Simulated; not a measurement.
## NH3: single-point calculation

The run: single-point calculation of NH3. Method and program: RHF-CCSD(T), frozen core/def2-TZVPPD.

The input adds 4 ghost centres (basis functions without nuclei or electrons, not drawn) at the places of a partner molecule, so the energy is that in the basis of the pair. The geometry: rigid move from PBE0-D4/def2-TZVP.

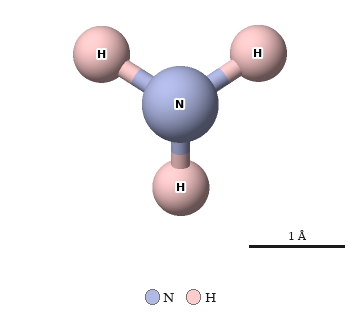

*The structure as given in the input (ball-and-stick view, seen at a tilt).*

Bond lengths as drawn: H–N 1.02 Å.

Input:
```yaml
crystal:
  periodic: [false, false, false]
  atoms:
    - {symbol: N, position_ang: [-0.028493, -0.004609, -0.831036]}
    - {symbol: H, position_ang: [0.362550, 0.857482, -1.197917]}
    - {symbol: H, position_ang: [0.505926, -0.787928, -1.193701]}
    - {symbol: H, position_ang: [-0.989878, -0.089189, -1.146158]}
basis:
  gaussian:
    orbitals: "def2-TZVPPD.json"
    ghost_atoms:
      - {symbol: F, position_ang: [1.418788, 0.130754, 2.802439]}
      - {symbol: B, position_ang: [0.086321, 0.013955, 2.514316]}
      - {symbol: F, position_ang: [-0.662447, 1.103041, 2.868401]}
      - {symbol: F, position_ang: [-0.463032, -1.186375, 2.874258]}
correlation: {method: ccsd_t}
```

Run on 4 threads of Arm Neoverse V2, 23 GiB of memory available, shared host.

Launch command:
```bash
dft run in.yaml --threads 4 --pin off --events-out ev --progress --plain --max-ram 9574MiB
```

What the program printed:
```
Functional definition: HF
  name "HF"
  cite "Fock, Z. Phys. 61, 126 (1930) doi:10.1007/BF01340294"
  parent pbe
  exchange = exact_x
  correlation = 0
1497 factors; integrals over basis functions are off by at most 1.1e-3 eV
mean field evaluation 1: about -1528.0985 eV, gradient 3.0e1 eV
mean field evaluation 2: about -1528.0983 eV, gradient 3.0e1 eV
mean field evaluation 4: about -1529.8593 eV, gradient 1.6e0 eV
mean field evaluation 8: about -1529.8705 eV, gradient 6.4e-4 eV
mean field evaluation 16: about -1529.8700 eV, gradient 2.7e-1 eV
mean field -1529.87047476 eV, -56.2217029638 hartree, gradient 2.9e-6 eV, S^2 0.000000; 0 other end points of the search recorded, 0 dependent functions left out
1 core orbitals not correlated: weight in the atoms' cores, before any rotation towards them, 1.000 or more for the frozen orbitals, at most 0.000 for the correlated occupied ones
reference -1529.87047476 eV, -56.2217029638 hartree; 4, 4 occupied and 240, 240 virtual orbitals, 1497 factors
second order -6.44181686 eV of doubles, -0.00000000 eV of singles
cycle   1  -6.61545029 eV  change   -1.7e-1 eV  update   4.2e-2
cycle   2  -6.74931965 eV  change   -1.3e-1 eV  update   1.2e-2
cycle   3  -6.77363565 eV  change   -2.4e-2 eV  update   5.0e-3
cycle   4  -6.77244106 eV  change    1.2e-3 eV  update   1.1e-3
cycle   5  -6.77252601 eV  change   -8.5e-5 eV  update   4.8e-4
cycle   6  -6.77253551 eV  change   -9.5e-6 eV  update   1.4e-4
cycle   7  -6.77249738 eV  change    3.8e-5 eV  update   5.5e-5
cycle   8  -6.77248793 eV  change    9.5e-6 eV  update   2.5e-5
cycle   9  -6.77248793 eV  change   -8.3e-9 eV  update   9.8e-6
```

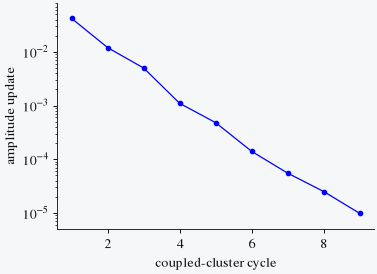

*Convergence of the coupled-cluster equations: amplitude update against the coupled-cluster cycle.*

The residual falls at every step.

```
perturbative correction -0.21702119 eV, -0.0079753817 hartree
Total energy: -1536.85998388 eV, -56.4785626865 hartree
```

Results in brief:

- outcome: converged
- total energy: −1536.8600 eV
- mean-field energy: −1529.8705 eV
- CCSD correlation: −6.7725 eV
- (T) correction: −0.2170 eV
- T1 diagnostic: 0.008
- SCF solution under orbital rotations: stable
- wall time: 14 s (CPU time 53 s)
- peak memory: 5 GiB
